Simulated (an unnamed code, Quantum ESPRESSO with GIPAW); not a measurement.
# Geometry and NMR shieldings of KPF6

Aim: relax the atoms of KPF6 and see how far that moves its NMR shieldings.

Program: Quantum ESPRESSO with GIPAW 8.0dev (patched build). Level of theory: DFT, PBEsol, plane-wave PAW (pslibrary 1.0.0 recipes), relaxation. Results are calculated unless marked as measured.

**1. The structure**

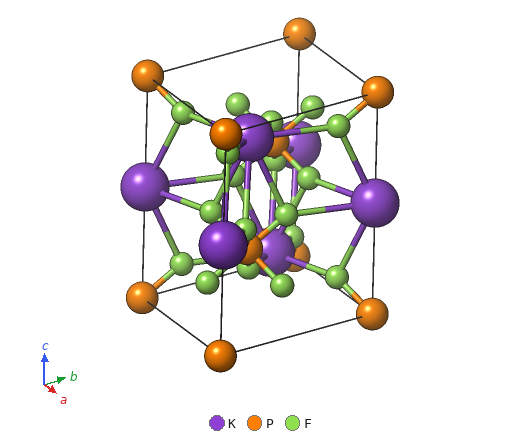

Start, viewed slightly off an axis; potassium purple, phosphorus orange, fluorine green. This picture shows the conventional cell, with its axes. Bonds to atoms that aren't drawn are left out. Some periodic images of atoms are drawn too.

**2. Relaxation**

The atoms that the input leaves free are moved downhill until their forces fall under the threshold; the cell stays fixed.

The input, relax.in:

```
&control
  calculation = 'relax'
  prefix = 'x'
  outdir = './tmp/'
  pseudo_dir = './'
  nstep = 50
  forc_conv_thr = 6.0d-04
  etot_conv_thr = 1.0d-05
/
&system
  ibrav = 0
  nat = 8
  ntyp = 3
  ecutwfc = 50
  ecutrho = 330
  nbnd = 28
/
&electrons
  conv_thr = 1.0d-08
  mixing_beta = 0.7
  electron_maxstep = 100
/
&ions
/
ATOMIC_SPECIES
  K 39.098 K.pbesol-spn-kjpaw_psl.1.0.0-gipaw.UPF
  P 30.974 P.pbesol-n-kjpaw_psl.1.0.0-gipaw.UPF
  F 18.998 F.pbesol-n-kjpaw_psl.1.0.0-gipaw.UPF
CELL_PARAMETERS angstrom
  3.55926063 2.05494008 2.32759476
  -3.55926063 2.05494008 2.32759476
  0.00000000 -4.10988016 2.32759476
ATOMIC_POSITIONS crystal
  K 0.50000000 0.50000000 0.50000000
  P 0.00000000 0.00000000 0.00000000
  F 0.92280948 0.21812741 0.26350852
  F 0.73649148 0.07719052 0.78187259
  F 0.78187259 0.73649148 0.07719052
  F 0.07719052 0.78187259 0.73649148
  F 0.21812741 0.26350852 0.92280948
  F 0.26350852 0.92280948 0.21812741
K_POINTS automatic
  3 3 3 0 0 0
```

On the command line:

```
$ mpirun -np 4 pw.x -nk 4 -in relax.in > relax.out
```

Log:

```text
using ibrav=0 with symmetry is DISCOURAGED, use correct ibrav instead

     bravais-lattice index     =            0
     lattice parameter (alat)  =       8.9256  a.u.
     unit-cell volume          =     689.3094 (a.u.)^3
     number of atoms/cell      =            8
     number of atomic types    =            3
     number of electrons       =        56.00
     number of Kohn-Sham states=           28
     kinetic-energy cutoff     =      50.0000  Ry
     charge density cutoff     =     330.0000  Ry
     scf convergence threshold =      1.0E-08
     mixing beta               =       0.7000
     number of iterations used =            8  plain     mixing
     energy convergence thresh.=      1.0E-05
     force convergence thresh. =      6.0E-04
     Exchange-correlation= SLA-PW-PSX-PSC
                           (   1   4  10   8   0   0   0)
     nstep                     =           50

     celldm(1)=   8.925593  celldm(2)=   0.000000  celldm(3)=   0.000000
     celldm(4)=   0.000000  celldm(5)=   0.000000  celldm(6)=   0.000000

     crystal axes: (cart. coord. in units of alat)
               a(1) = (   0.753566   0.435072   0.492798 )
               a(2) = (  -0.753566   0.435072   0.492798 )
               a(3) = (   0.000000  -0.870144   0.492798 )

     reciprocal axes: (cart. coord. in units 2 pi/alat)
               b(1) = (  0.663511  0.383079  0.676409 )
               b(2) = ( -0.663511  0.383079  0.676409 )
               b(3) = (  0.000000 -0.766157  0.676409 )

     PseudoPot. # 1 for K  read from file:
     ./K.pbesol-spn-kjpaw_psl.1.0.0-gipaw.UPF

     PseudoPot. # 2 for P  read from file:
     ./P.pbesol-n-kjpaw_psl.1.0.0-gipaw.UPF

     PseudoPot. # 3 for F  read from file:
     ./F.pbesol-n-kjpaw_psl.1.0.0-gipaw.UPF

     atomic species   valence    mass     pseudopotential
     K                 9.00    39.09800     K ( 1.00)
     P                 5.00    30.97400     P ( 1.00)
     F                 7.00    18.99800     F ( 1.00)

      6 Sym. Ops., with inversion, found

   Cartesian axes

     site n.     atom                  positions (alat units)
         1        K      tau(   1) = (   0.0000000   0.0000000   0.7391974  )
         2        P      tau(   2) = (   0.0000000   0.0000000   0.0000000  )
         3        F      tau(   3) = (   0.5310248   0.2670992   0.6921082  )
         4        F      tau(   4) = (   0.4968271  -0.3263313   0.7862865  )
         5        F      tau(   5) = (   0.0341977   0.5934306   0.7862865  )
         6        F      tau(   6) = (  -0.5310248  -0.2670992   0.7862865  )
         7        F      tau(   7) = (  -0.0341977  -0.5934306   0.6921082  )
         8        F      tau(   8) = (  -0.4968271   0.3263313   0.6921082  )

     number of k points=     6
                       cart. coord. in units 2pi/alat
        k(    1) = (   0.0000000   0.0000000   0.0000000), wk =   0.0740741
        k(    2) = (   0.0000000  -0.2553857   0.2254698), wk =   0.4444444
        k(    3) = (  -0.2211705  -0.1276928   0.4509396), wk =   0.4444444
        k(    4) = (  -0.2211705   0.3830785  -0.0000000), wk =   0.4444444
        k(    5) = (  -0.0000000  -0.0000000   0.6764093), wk =   0.1481481
        k(    6) = (   0.0000000   0.5107714   0.2254698), wk =   0.4444444

     Dense  grid:    69763 G-vectors     FFT dimensions: (  54,  54,  54)

     Smooth grid:    32983 G-vectors     FFT dimensions: (  45,  45,  45)

     Check: negative core charge=   -0.000003

     Initial potential from superposition of free atoms

     starting charge      55.9813, renormalised to      56.0000
     Starting wfcs are   36 randomized atomic wfcs

     Self-consistent Calculation

     iteration #  1     ecut=    50.00 Ry     beta= 0.70
     Davidson diagonalization with overlap
     ethr =  1.00E-02,  avg # of iterations =  2.0

     total energy              =    -518.66460027 Ry
     estimated scf accuracy    <       0.77366984 Ry

     iteration #  2     ecut=    50.00 Ry     beta= 0.70
     Davidson diagonalization with overlap
     ethr =  1.38E-03,  avg # of iterations =  4.2

     total energy              =    -518.92938214 Ry
     estimated scf accuracy    <       0.56903764 Ry

     iteration #  3     ecut=    50.00 Ry     beta= 0.70
     Davidson diagonalization with overlap
     ethr =  1.02E-03,  avg # of iterations =  2.3

     total energy              =    -519.01910574 Ry
     estimated scf accuracy    <       0.01045230 Ry

     iteration #  4     ecut=    50.00 Ry     beta= 0.70
     Davidson diagonalization with overlap
     ethr =  1.87E-05,  avg # of iterations =  5.0

     total energy              =    -519.02939970 Ry
     estimated scf accuracy    <       0.01363186 Ry

     iteration #  5     ecut=    50.00 Ry     beta= 0.70
     Davidson diagonalization with overlap
     ethr =  1.87E-05,  avg # of iterations =  2.0

     total energy              =    -519.02802508 Ry
     estimated scf accuracy    <       0.00432690 Ry

     iteration #  6     ecut=    50.00 Ry     beta= 0.70
     Davidson diagonalization with overlap
     ethr =  7.73E-06,  avg # of iterations =  4.0

     total energy              =    -519.02880014 Ry
     estimated scf accuracy    <       0.00006894 Ry

     iteration #  7     ecut=    50.00 Ry     beta= 0.70
[...]
The total energy is the sum of the following terms:
     one-electron contribution =    -181.12924355 Ry
     hartree contribution      =     122.96911675 Ry
     xc contribution           =     -72.71031999 Ry
     ewald contribution        =    -229.17674754 Ry
     one-center paw contrib.   =    -158.98238929 Ry

     convergence has been achieved in   7 iterations

     Forces acting on atoms (cartesian axes, Ry/au):

     atom    1 type  1   force =    -0.00000000    0.00000000    0.00000000
     atom    2 type  2   force =    -0.00000000    0.00000000   -0.00000000
[...]
Total force =     0.008701     Total SCF correction =     0.000131
     Energy error            =      7.5E-04 Ry
     Gradient error          =      2.6E-03 Ry/Bohr

     number of scf cycles    =   2
     number of bfgs steps    =   1

     energy             old  =    -519.0288355956 Ry
     energy             new  =    -519.0295836263 Ry

     CASE: energy            _new < energy            _old

     new trust radius        =       0.0047554801 bohr
     new conv_thr            =       0.0000000004 Ry

ATOMIC_POSITIONS (crystal)
K                0.5000000000        0.5000000000        0.5000000000
P               -0.0000000000        0.0000000000       -0.0000000000
[...]
XML data file
     NEW-OLD atomic charge density approx. for the potential

     Check: negative core charge=   -0.000003

     Self-consistent Calculation

[...]
Threshold (ethr) on eigenvalues was too large:
     Diagonalizing with lowered threshold

[...]
total energy              =    -519.02963598 Ry
[...]
End of self-consistent calculation
     [one-electron energies left out]

!    total energy              =    -519.02963598 Ry
     total all-electron energy =     -3081.573721 Ry
[...]
The total energy is the sum of the following terms:
     one-electron contribution =    -180.51478773 Ry
     hartree contribution      =     122.66549406 Ry
     xc contribution           =     -72.69596519 Ry
     ewald contribution        =    -229.50267486 Ry
     one-center paw contrib.   =    -158.98170227 Ry

     convergence has been achieved in   7 iterations

     Forces acting on atoms (cartesian axes, Ry/au):

[...]
Total force =     0.001058     Total SCF correction =     0.000064
     Energy error            =      5.2E-05 Ry
     Gradient error          =      3.2E-04 Ry/Bohr

     number of scf cycles    =   3
     number of bfgs steps    =   2

     energy             old  =    -519.0295836263 Ry
     energy             new  =    -519.0296359833 Ry

     CASE: energy            _new < energy            _old

     new trust radius        =       0.0004838999 bohr
     new conv_thr            =            1.0E-10 Ry

ATOMIC_POSITIONS (crystal)
[...]
XML data file
     NEW-OLD atomic charge density approx. for the potential

     Check: negative core charge=   -0.000003

     Self-consistent Calculation

     iteration #  1     ecut=    50.00 Ry     beta= 0.70
[...]
Threshold (ethr) on eigenvalues was too large:
     Diagonalizing with lowered threshold

     Davidson diagonalization with overlap
     ethr =  1.26E-10,  avg # of iterations =  5.0

     total energy              =    -519.02963703 Ry
     estimated scf accuracy    <       0.00000010 Ry

     iteration #  2     ecut=    50.00 Ry     beta= 0.70
     Davidson diagonalization with overlap
     ethr =  1.85E-10,  avg # of iterations =  2.0

     total energy              =    -519.02963704 Ry
     estimated scf accuracy    <          7.8E-09 Ry

     iteration #  3     ecut=    50.00 Ry     beta= 0.70
     Davidson diagonalization with overlap
     ethr =  1.39E-11,  avg # of iterations =  2.0

     total energy              =    -519.02963705 Ry
     estimated scf accuracy    <          5.8E-10 Ry

     iteration #  4     ecut=    50.00 Ry     beta= 0.70
     Davidson diagonalization with overlap
     ethr =  1.04E-12,  avg # of iterations =  2.0

     total energy              =    -519.02963705 Ry
     estimated scf accuracy    <          1.4E-10 Ry

     iteration #  5     ecut=    50.00 Ry     beta= 0.70
     Davidson diagonalization with overlap
     ethr =  2.44E-13,  avg # of iterations =  2.8

     End of self-consistent calculation
     [one-electron energies left out]

!    total energy              =    -519.02963705 Ry
     total all-electron energy =     -3081.573722 Ry
     estimated scf accuracy    <          2.1E-12 Ry

     The total energy is the sum of the following terms:
     one-electron contribution =    -180.49412565 Ry
     hartree contribution      =     122.65530000 Ry
     xc contribution           =     -72.69547398 Ry
     ewald contribution        =    -229.51366062 Ry
     one-center paw contrib.   =    -158.98167679 Ry

     convergence has been achieved in   5 iterations

     Forces acting on atoms (cartesian axes, Ry/au):

[...]
atom    4 type  3   force =     0.00006038   -0.00030733   -0.00016685
     atom    5 type  3   force =     0.00023596    0.00020595   -0.00016685
     atom    6 type  3   force =    -0.00029634    0.00010138   -0.00016685
     atom    7 type  3   force =    -0.00023596   -0.00020595    0.00016685
     atom    8 type  3   force =    -0.00006038    0.00030733    0.00016685

     Total force =     0.000869     Total SCF correction =     0.000002
     Energy error            =      1.1E-06 Ry
     Gradient error          =      3.1E-04 Ry/Bohr

     bfgs converged in   4 scf cycles and   3 bfgs steps
     (criteria: energy <  1.0E-05 Ry, force <  6.0E-04 Ry/Bohr)

     End of BFGS Geometry Optimization

     Final energy             =    -519.0296370460 Ry

     File ./tmp/x.bfgs deleted, as requested
Begin final coordinates

ATOMIC_POSITIONS (crystal)
[...]
F                0.7347623183        0.0775301865        0.7805305553
F                0.7805305553        0.7347623183        0.0775301865
F                0.0775301865        0.7805305553        0.7347623183
F                0.2194694447        0.2652376817        0.9224698135
F                0.2652376817        0.9224698135        0.2194694447
End final coordinates

     XML data file, charge density, pseudopotentials, collected wavefunctions

   JOB DONE.
```

Elapsed: 40 s, on 4 MPI ranks of Arm Neoverse V1, shared host; peak memory 0.67 GiB.

Step by step:

| step | energy less that of the first step (eV) | largest force (eV/Å) |
| --- | --- | --- |
| 1 | 0.0000 | 0.3633 |
| 2 | -0.0102 | 0.0913 |
| 3 | -0.0109 | 0.0111 |
| 4 | -0.0109 | 0.0091 |

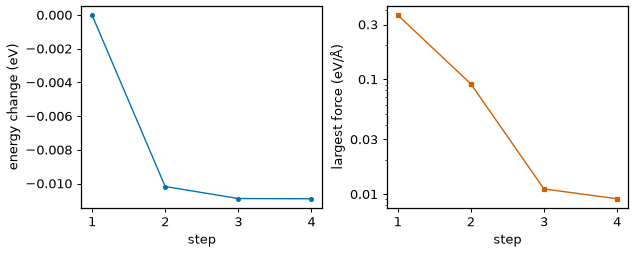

Energy and largest force along the relaxation.

The atoms that moved most (Å):

| atom | dx | dy | dz | length |
| --- | --- | --- | --- | --- |
| F7 | -0.001 | 0.008 | 0.006 | 0.010 |
| F5 | 0.001 | -0.008 | -0.006 | 0.010 |
| F3 | -0.006 | -0.005 | 0.006 | 0.010 |
| F6 | 0.006 | 0.005 | -0.006 | 0.010 |
| F8 | 0.007 | -0.003 | 0.006 | 0.010 |
| F4 | -0.007 | 0.003 | -0.006 | 0.010 |

Final coordinates:

```cif
data_structure
_symmetry_space_group_name_H-M 'P 1'
_symmetry_Int_Tables_number 1
_cell_length_a 4.7232
_cell_length_b 4.7232
_cell_length_c 4.7232
_cell_angle_alpha 97.801
_cell_angle_beta 97.801
_cell_angle_gamma 97.801
_cell_volume 102.15
loop_
_atom_site_label
_atom_site_type_symbol
_atom_site_fract_x
_atom_site_fract_y
_atom_site_fract_z
_atom_site_occupancy
K1 K 0.50000 0.50000 0.50000 1
P2 P 0.00000 0.00000 0.00000 1
F3 F 0.92247 0.21947 0.26524 1
F4 F 0.73476 0.07753 0.78053 1
F5 F 0.78053 0.73476 0.07753 1
F6 F 0.07753 0.78053 0.73476 1
F7 F 0.21947 0.26524 0.92247 1
F8 F 0.26524 0.92247 0.21947 1
```

The relaxation ends 1.4 meV an atom lower, with a largest force of 0.0091 eV/Å.

**3. Shieldings on the relaxed structure**

The current that a uniform magnetic field induces gives the shielding at each nucleus.

pw.x and gipaw.x (a patched development version of Quantum ESPRESSO), PBEsol, 55 Ry, mesh 3×3×3.

The input, nmr.in:

```
&inputgipaw
  job = 'nmr'
  prefix = 'x'
  tmp_dir = './tmp/'
  restart_mode = 'from_scratch'
  verbosity = 'low'
  q_gipaw = 0.01
  spline_ps = .true.
  conv_threshold = 1.0d-11
  use_nmr_macroscopic_shape = .false.
  pawproj(1) = .true.
  pawproj(2) = .true.
  pawproj(3) = .true.
/
```

On the command line:

```
$ mpirun -np 4 gipaw.x -in nmr.in > nmr.out
```

Log:

```text
[banner, memory and clock lines left out]
[a note of our patched build left out]

     Parallelizing q-star over 1 images

     IMPORTANT: XC functional enforced from input :
     Exchange-correlation= PBESOL
                           (   1   4  10   8   0   0   0)
     Any further DFT definition will be discarded
     Please, verify this is what you really want

     Check: negative core charge=   -0.000003
[...]
projs nearly linearly dependent: l=0  n1,n2= 1, 2  s=  0.99583929
[...]
WARNING: some symmetry operations do not permute x, y and z, so the susceptibility and the shape term are
     wrong: all shieldings move alike (in wurtzite BN nosym gave 13 and 6 ppm more at 3 and 6 points an axis).
     Run pw.x with nosym, and raise the mesh until the susceptibility stays

     alpha_pv=     50.6222 eV

     spline_ps is .false., expect some extrapolation errors

     q-space interpolation up to    66.00 Rydberg

     GIPAW job: nmr
     NMR macroscopic correction: no
[...]
Total NMR chemical shifts in ppm: ---------------------------------------
     (adopting the Simpson convention for anisotropy and asymmetry)-----------

     Atom  1  K   pos: (  0.000000  0.000000  0.739197)  Total sigma:        1233.05
[...]
K       1    anisotropy:     10.56    eta:    0.0000
[...]
Atom  2  P   pos: (  0.000000  0.000000 -0.000000)  Total sigma:         381.96
[...]
P       2    anisotropy:      0.17    eta:    0.0000
[...]
Atom  3  F   pos: (  0.529758  0.266031  0.693454)  Total sigma:         193.58
[...]
F       3    anisotropy:    203.06    eta:    0.0295
[...]
Atom  4  F   pos: (  0.495268 -0.325768  0.784940)  Total sigma:         193.58
[...]
Atom  5  F   pos: (  0.034489  0.591799  0.784940)  Total sigma:         193.58
[...]
Atom  6  F   pos: ( -0.529758 -0.266031  0.784940)  Total sigma:         193.58
[...]
Atom  7  F   pos: ( -0.034489 -0.591799  0.693454)  Total sigma:         193.58
[...]
Atom  8  F   pos: ( -0.495268  0.325768  0.693454)  Total sigma:         193.58
[...]
```

The job ended after 97 s (4 MPI ranks; peak memory 0.41 GiB; 6.5 min of CPU time).

Before and after:

| site | atom no. | mean bond before (Å) | after (Å) | σ_iso before (ppm) | after (ppm) |
| --- | --- | --- | --- | --- | --- |
| K | 1 | 2.843 | 2.838 | 1234.4 | 1233.0 |
| P | 2 | 1.619 | 1.629 | 387.4 | 382.0 |
| F | 3 | 2.435 | 2.435 | 200.2 | 193.6 |

**4. What came out**

```json
{
 "σ_iso of K": "1233.0 ppm",
 "σ_iso of P": "382.0 ppm",
 "σ_iso of F": "193.6 ppm"
}
```

What this shows: The largest change of shielding is -6.6 ppm, on F. The largest move of an atom is 0.010 Å in the cell's frame. Groups such as PF6 often reorient fast at room temperature, which averages anisotropies and couplings that this rigid-lattice calculation keeps whole. This build of gipaw.x prints that it is not audited and that its numbers are no references by themselves. The session's other runs are not shown; 0 of its 8 runs failed.

[Banner, clock, file and message-heading lines were taken out of the pw.x and gipaw.x logs.]

[Logs are printed without paths, hosts, clocks, repeated set-up lines and the standing remarks that a program may print on its own settings, such as how far it seeks lower states.]

[Hosts, paths, dates, database ids (printed as entryN), source tags and the programs' standing remarks are cut or masked in the printed files.]
